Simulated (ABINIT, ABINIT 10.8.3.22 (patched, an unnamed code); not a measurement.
# NaCl (Fm-3m): bands and cutoff in G0W0 with ABINIT

Wanted: a converged G0W0 gap of NaCl (Fm-3m), or an estimate of the limit.

Program: ABINIT 10.8.3.22 (patched build). Level of theory: PBE and many-body steps on it, plane waves. Results are calculated unless marked as measured.

The database entry behind the starting cell differs from later determinations by our own check (an axis about 0.4 % short against later determinations), so it need not match the best structure at ambient conditions.

## Step 1: The starting structure

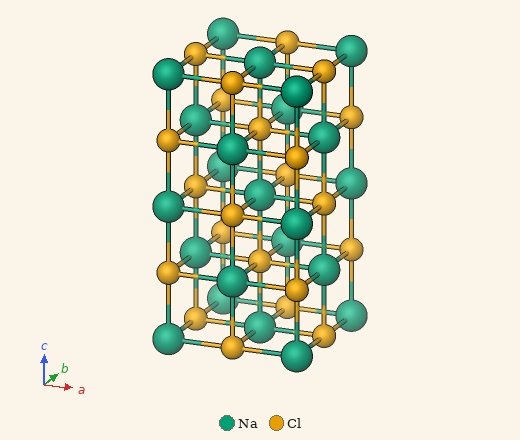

The starting structure, seen from a free direction (sodium teal, chlorine orange). 1×1×2 cells are drawn. This picture shows the conventional cell, with its axes. Some periodic images of atoms are drawn too.

The cell and positions come from the Crystallography Open Database and are kept as given unless a step says otherwise.

## Step 2: Empty states on the mesh, 4×4×4 mesh, 88 bands

This step: ABINIT 10.8.3.22 (patched build); DFT, PBE, plane waves, norm-conserving pseudopotentials.

The sums over transitions need many empty states on a uniform mesh; this step solves for them.

run.abi

```
acell 3*1.0 Angstrom
rprim 
  0.000000000000 2.810000000000 2.810000000000
  2.810000000000 0.000000000000 2.810000000000
  2.810000000000 2.810000000000 0.000000000000
ntypat 2
znucl 11 17
natom 2
typat 1 2
xred 
  0.000000000000 0.000000000000 0.000000000000
  0.500000000000 0.500000000000 0.500000000000
pp_dirpath "pseudos"
pseudos "Na.upf, Cl.upf"
ecut 38
ngkpt 4 4 4
nshiftk 1
shiftk 0 0 0
kptopt 1
chksymbreak 0
iscf -2
irdden 1
istwfk *1
nband 88
nbdbuf 8
tolwfr 1e-09
nstep 60
prtvol 0
indata_prefix "in"
outdata_prefix "out"
tmpdata_prefix "tmp"
```

Command:

```bash
abinit run.abi > log
```

Numbers of over 12 decimals in the logs are rounded to 6 here.

Log:

```text
.Version 10.8.3.22 of ABINIT. v10.8.2 released Aug 2026.

 Symmetries : space group Fm -3 m (#225); Bravais cF (face-center cubic)
[... echo of the input left out ...]
== DATASET  1 ==================================================================
-   mpi_nproc: 1, omp_nthreads: -1 (-1 if OMP is not activated)

--- !DatasetInfo
iteration_state: {dtset: 1, }
dimensions: {natom: 2, nkpt: 8, mband: 88, nsppol: 1, nspinor: 1, nspden: 1, mpw: 3383, }
cutoff_energies: {ecut:  38.0, pawecutdg:  -1.0, }
[...]
2.80427    2.88683    2.90839    2.90839    2.90839    2.91871    2.91871    2.91871
   3.02479    3.02479    3.02479    3.04581    3.10904    3.10905    3.18257    3.18592
 prteigrs : prtvol=0 or 1, do not print more k-points.

== END DATASET(S) ==============================================================
================================================================================

 -outvars: echo values of variables after computation  --------
            nband          88
             nkpt           8
          spgroup         225
 [... the other variables as echoed above ...]

 Calculation completed.
```

The job ended after 47 s (1 MPI rank of Intel Xeon Platinum 8375C at 2.90GHz (Ice Lake), shared host; peak memory 0.1 GiB).

Numbers from this step:

```yaml
gap: 5.150 eV
k_of_the_valence_top: 0, 0, 0
k_of_the_conduction_bottom: 0, 0, 0
least_direct_gap: 5.150 eV
k_points_computed: 8
lowest_point_of_the_top_converged_band_above_the_valence_top: 76.1511 eV
```

On this mesh the gap is 5.150 eV.

The density comes from a self-consistent run that is not shown.

## Step 3: Screening, 4×4×4 mesh, 17 bands, screening to 62.6 eV

The RPA dielectric matrix is built and inverted for each q.

This step: RPA screening on PBE, plane waves, norm-conserving pseudopotentials.

Edit run.abi of step 2 so:

```diff
@@ -20,10 +20,11 @@
 chksymbreak 0
-iscf -2
-irdden 1
 istwfk *1
-nband 88
-nbdbuf 8
-tolwfr 1e-09
-nstep 60
-prtvol 0
+occopt 1
+irdwfk 1
+optdriver 3
+nband 17
+ecuteps 2.3
+inclvkb 2
+awtr 1
+symchi 1
 indata_prefix "in"
```

Command:

```bash
abinit run.abi > log
```

Log:

```text
.Version 10.8.3.22 of ABINIT. v10.8.2 released Aug 2026.

 Symmetries : space group Fm -3 m (#225); Bravais cF (face-center cubic)
[... echo of the input left out ...]
== DATASET  1 ==================================================================
-   mpi_nproc: 1, omp_nthreads: -1 (-1 if OMP is not activated)

--- !DatasetInfo
iteration_state: {dtset: 1, }
dimensions: {natom: 2, nkpt: 8, mband: 17, nsppol: 1, nspinor: 1, nspden: 1, mpw: 3383, }
cutoff_energies: {ecut:  38.0, pawecutdg:  -1.0, }
electrons: {nelect:   1.60000000E+01, charge:   0.00000000E+00, occopt:   1.00000000E+00, tsmear:   1.00000000E-02, }

 SCREENING: Calculation of the susceptibility and dielectric matrices

 Based on a program developped by R.W. Godby, V. Olevano, G. Onida, and L. Reining.
 Incorporated in ABINIT by V. Olevano, G.-M. Rignanese, and M. Torrent.
.Using double precision arithmetic ; gwpc =  8

[... cell and pseudopotentials left out ...]
--------------------------------------------------------------------------------

 ==== K-mesh for the wavefunctions ====
 Number of points in the irreducible wedge :     8
[... list of points left out ...]
 Together with 48 symmetry operations and time-reversal symmetry
 yields    64 points in the full Brillouin Zone.

 ==== Q-mesh for the screening function ====
 Number of points in the irreducible wedge :     8
[... list of points left out ...]
 Together with 48 symmetry operations and time-reversal symmetry
 yields    64 points in the full Brillouin Zone.

 setmesh: FFT mesh size selected  =    25x   25x   25
          total number of points  =        15625

 vcoul_init : cutoff-mode = AUXILIARY_FUNCTION
 q-points for optical limit:   1
     1)      0.000010    0.000020    0.000030

- screening: taking advantage of time-reversal symmetry
- Maximum band index for partially occupied states nbvw = 8
- Remaining bands to be divided among processors   nbcw = 9
- Number of bands treated by each node ~9

 Number of electrons calculated from density =   16.0000; Expected =   16.0000
 average of density, n =  0.053429
 r_s =    1.6471
 omega_plasma =   22.2968 [eV]

 calculating chi0 at frequencies [eV] :
  1    0.000000E+00    0.000000E+00
  2    0.000000E+00    2.229681E+01

--------------------------------------------------------------------------------
  q-point number  1        q = ( 0.000000, 0.000000, 0.000000) [r.l.u.]
--------------------------------------------------------------------------------
[... chi0 elements left out ...]
 For q-point:  0.000010 0.000020 0.000030
  dielectric constant =   2.3219
  dielectric constant without local fields =   2.7219

  Average fulfillment of the sum rule on Im[epsilon] for q-point    1 :     14.02  [%]
[... wings left out ...]
  q-point number  2        q = ( 0.250000, 0.000000, 0.000000) [r.l.u.]
--------------------------------------------------------------------------------
[... chi0 elements left out ...]
  Average fulfillment of the sum rule on Im[epsilon] for q-point    2 :     33.85  [%]

 [... 6 further q-points ...]
```

The job ended after 4.3 s (1 MPI rank; peak memory 0.18 GiB).

Numbers from this step:

- ε∞ with local fields, on this mesh, along the program's q direction: 2.322
- the same without local fields: 2.722
- plasma frequency: 22.30 eV
- plane waves in the screening matrix: 59

Local fields lower ε∞ by 15 %. On a Γ-centred mesh this coarse the value itself is usually too large, while a short band sum pulls it down.

## Step 4: 17 bands, 62.6 eV

The self-energy is evaluated for the states that the input lists, and the levels follow from it, in one-shot runs by the linearised quasiparticle equation.

This step: G0W0 on PBE, plane waves, norm-conserving pseudopotentials.

Edit run.abi of step 3 so:

```diff
@@ -23,8 +23,15 @@
 irdwfk 1
-optdriver 3
+optdriver 4
 nband 17
+gwcalctyp 0
+ecutsigx 38
+symsigma 1
+nkptgw 1
+kptgw 
+  0.0000000000 0.0000000000 0.0000000000
+bdgw 
+  6 12
 ecuteps 2.3
-inclvkb 2
-awtr 1
-symchi 1
+irdscr 1
+ppmodel 1
 indata_prefix "in"
```

Command:

```bash
abinit run.abi > log
```

Log:

```text
.Version 10.8.3.22 of ABINIT. v10.8.2 released Aug 2026.

 Symmetries : space group Fm -3 m (#225); Bravais cF (face-center cubic)
[... echo of the input left out ...]
== DATASET  1 ==================================================================
-   mpi_nproc: 1, omp_nthreads: -1 (-1 if OMP is not activated)

--- !DatasetInfo
iteration_state: {dtset: 1, }
dimensions: {natom: 2, nkpt: 8, mband: 17, nsppol: 1, nspinor: 1, nspden: 1, mpw: 3383, }
cutoff_energies: {ecut:  38.0, pawecutdg:  -1.0, }
electrons: {nelect:   1.60000000E+01, charge:   0.00000000E+00, occopt:   1.00000000E+00, tsmear:   1.00000000E-02, }

 SIGMA: Calculation of the GW corrections

 Based on a program developped by R.W. Godby, V. Olevano, G. Onida, and L. Reining.
 Incorporated in ABINIT by V. Olevano, G.-M. Rignanese, and M. Torrent.
.Using double precision arithmetic ; gwpc =  8

[... cell and pseudopotentials left out ...]
--------------------------------------------------------------------------------

 ==== K-mesh for the wavefunctions ====
 Number of points in the irreducible wedge :     8
[... list of points left out ...]
 Together with 48 symmetry operations and time-reversal symmetry
 yields    64 points in the full Brillouin Zone.

 ==== Q-mesh for screening function ====
 Number of points in the irreducible wedge :     8
[... list of points left out ...]
 Together with 48 symmetry operations and time-reversal symmetry
 yields    64 points in the full Brillouin Zone.

 vcoul_init : cutoff-mode = AUXILIARY_FUNCTION
 q-points for optical limit:   1
     1)      0.000010    0.000020    0.000030
 setmesh: FFT mesh size selected  =    45x   45x   45
          total number of points  =        91125

 Number of electrons calculated from density =   16.0000; Expected =   16.0000
 average of density, n =  0.053429
 r_s =    1.6471
 omega_plasma =   22.2968 [eV]

 === KS Band Gaps ===
  >>>> For spin  1
   Minimum direct gap =   5.1497 [eV], located at k-point      :   0.0000  0.0000  0.0000
   Fundamental gap    =   5.1497 [eV], Top of valence bands at :   0.0000  0.0000  0.0000
                                       Bottom of conduction at :   0.0000  0.0000  0.0000
 SIGMA fundamental parameters:
 PLASMON POLE MODEL  1
 number of plane-waves for SigmaX                 3383
 number of plane-waves for SigmaC and W             59
 number of plane-waves for wavefunctions          3383
 number of bands                                    17
 number of independent spin polarizations            1
 number of spinorial components                      1
 number of k-points in IBZ                           8
 number of q-points in IBZ                           8
 number of symmetry operations                      48
 number of k-points in BZ                           64
 number of q-points in BZ                           64
 number of frequencies for dSigma/dE                 9
 frequency step for dSigma/dE [eV]                0.25
 number of omega for Sigma on real axis              0
 max omega for Sigma on real axis  [eV]           0.00
 zcut for avoiding poles [eV]                     0.10

 EPSILON^-1 parameters (SCR file):
 dimension of the eps^-1 matrix on file             59
 dimension of the eps^-1 matrix used                59
 number of plane-waves for wavefunctions          3383
 number of bands                                    17
 number of q-points in IBZ                           8
 number of frequencies                               2
 number of real frequencies                          1
 number of imag frequencies                          1

 matrix elements of self-energy operator (all in [eV])

 Perturbative Calculation

--- !SelfEnergy_ee
iteration_state: {dtset: 1, }
kpoint     : [   0.000,    0.000,    0.000, ]
spin       : 1
KS_gap     :    5.150
QP_gap     :    7.932
Delta_QP_KS:    2.782
data: !SigmaeeData |
     Band     E0 <VxcDFT>   SigX SigC(E0)      Z dSigC/dE  Sig(E)    E-E0       E
        6  -0.539 -14.493 -18.927   2.884   0.822  -0.217 -15.766  -1.273  -1.812
        7  -0.539 -14.493 -18.927   2.884   0.822  -0.217 -15.766  -1.273  -1.812
        8  -0.539 -14.493 -18.927   2.884   0.822  -0.217 -15.766  -1.273  -1.812
        9   4.611  -8.178  -4.163  -2.289   0.875  -0.143  -6.668   1.509   6.121
       10  10.523  -8.376  -3.599  -2.041   0.874  -0.144  -5.986   2.391  12.914
       11  10.523  -8.376  -3.599  -2.041   0.874  -0.144  -5.986   2.391  12.914
       12  10.523  -8.376  -3.599  -2.041   0.874  -0.144  -5.986   2.391  12.914

== END DATASET(S) ==============================================================
================================================================================

 -outvars: echo values of variables after computation  --------
           etotal      0.0000000000E+00
            nband          17
             nkpt           8
          spgroup         225
 [... the other variables as echoed above ...]

 Calculation completed.
```

Wall time 2.8 s (1 MPI rank); peak memory 0.22 GiB.

This step gave:

```
G0W0 gap on the points computed              : 7.933 eV
starting gap on the mesh                     : 5.150 eV
k of the valence top                         : 0, 0, 0
k of the conduction bottom                   : 0, 0, 0
Z at the valence top                         : 0.822
Z at the conduction bottom                   : 0.875
least direct G0W0 gap on the computed points : 7.933 eV
```

The gap on the mesh goes from 5.15 eV to 7.93 eV, a correction of +2.78 eV.

## Step 5: Screening, 4×4×4 mesh, 37 bands, screening to 114.3 eV

This step: RPA screening on PBE, plane waves, norm-conserving pseudopotentials.

Edit run.abi of step 4 so:

```diff
@@ -23,15 +23,8 @@
 irdwfk 1
-optdriver 4
-nband 17
-gwcalctyp 0
-ecutsigx 38
-symsigma 1
-nkptgw 1
-kptgw 
-  0.0000000000 0.0000000000 0.0000000000
-bdgw 
-  6 12
-ecuteps 2.3
-irdscr 1
-ppmodel 1
+optdriver 3
+nband 37
+ecuteps 4.2
+inclvkb 2
+awtr 1
+symchi 1
 indata_prefix "in"
```

Command:

```bash
abinit run.abi > log
```

Log:

```text
.Version 10.8.3.22 of ABINIT. v10.8.2 released Aug 2026.

 Symmetries : space group Fm -3 m (#225); Bravais cF (face-center cubic)
[... echo of the input left out ...]
== DATASET  1 ==================================================================
-   mpi_nproc: 1, omp_nthreads: -1 (-1 if OMP is not activated)

--- !DatasetInfo
iteration_state: {dtset: 1, }
dimensions: {natom: 2, nkpt: 8, mband: 37, nsppol: 1, nspinor: 1, nspden: 1, mpw: 3383, }
cutoff_energies: {ecut:  38.0, pawecutdg:  -1.0, }
electrons: {nelect:   1.60000000E+01, charge:   0.00000000E+00, occopt:   1.00000000E+00, tsmear:   1.00000000E-02, }

 SCREENING: Calculation of the susceptibility and dielectric matrices

 Based on a program developped by R.W. Godby, V. Olevano, G. Onida, and L. Reining.
 Incorporated in ABINIT by V. Olevano, G.-M. Rignanese, and M. Torrent.
.Using double precision arithmetic ; gwpc =  8

[... cell and pseudopotentials left out ...]
--------------------------------------------------------------------------------

 ==== K-mesh for the wavefunctions ====
 Number of points in the irreducible wedge :     8
[... list of points left out ...]
 Together with 48 symmetry operations and time-reversal symmetry
 yields    64 points in the full Brillouin Zone.

 ==== Q-mesh for the screening function ====
 Number of points in the irreducible wedge :     8
[... list of points left out ...]
 Together with 48 symmetry operations and time-reversal symmetry
 yields    64 points in the full Brillouin Zone.

 setmesh: FFT mesh size selected  =    27x   27x   27
          total number of points  =        19683

 vcoul_init : cutoff-mode = AUXILIARY_FUNCTION
 q-points for optical limit:   1
     1)      0.000010    0.000020    0.000030

- screening: taking advantage of time-reversal symmetry
- Maximum band index for partially occupied states nbvw = 8
- Remaining bands to be divided among processors   nbcw = 29
- Number of bands treated by each node ~29

 Number of electrons calculated from density =   16.0000; Expected =   16.0000
 average of density, n =  0.053429
 r_s =    1.6471
 omega_plasma =   22.2968 [eV]

 calculating chi0 at frequencies [eV] :
  1    0.000000E+00    0.000000E+00
  2    0.000000E+00    2.229681E+01

--------------------------------------------------------------------------------
  q-point number  1        q = ( 0.000000, 0.000000, 0.000000) [r.l.u.]
--------------------------------------------------------------------------------
[... chi0 elements left out ...]
 For q-point:  0.000010 0.000020 0.000030
  dielectric constant =   2.3604
  dielectric constant without local fields =   2.7744

  Average fulfillment of the sum rule on Im[epsilon] for q-point    1 :     35.73  [%]
[... wings left out ...]
  q-point number  2        q = ( 0.250000, 0.000000, 0.000000) [r.l.u.]
--------------------------------------------------------------------------------
[... chi0 elements left out ...]
  Average fulfillment of the sum rule on Im[epsilon] for q-point    2 :     49.23  [%]

 [... 6 further q-points ...]
```

Elapsed: 11 s, on 1 MPI rank; peak memory 0.19 GiB.

This step gave:

| Item | Value |
| --- | --- |
| ε∞ with local fields, on this mesh, along the program's q direction | 2.360 |
| the same without local fields | 2.774 |
| plasma frequency | 22.30 eV |
| plane waves in the screening matrix | 113 |

[end of part 1 of 2]

[Paths, hosts, dates, memory and timing lines, banners, echoed tables and standing remarks are left out of the program output.]

[Logs are printed without paths, hosts, clocks, repeated set-up lines and the standing remarks that a program may print on its own settings, such as how far it seeks lower states.]

[Runs of the session that timed out or met a known fault of the program may be left out.]

[Hosts, paths, dates, database ids (printed as entryN), source tags and the programs' standing remarks are cut or masked in the printed files.]

[G0W0 gaps are taken among the corrected bands and points alone; a level outside them can change the order at an edge.]

[Where the unnamed code stands beside ABINIT at settings called matched, ABINIT's density can come from a denser mesh and the files from another edition; pairs whose starting gaps differed by over 0.03 eV were left out, so agreement reads better than it is.]
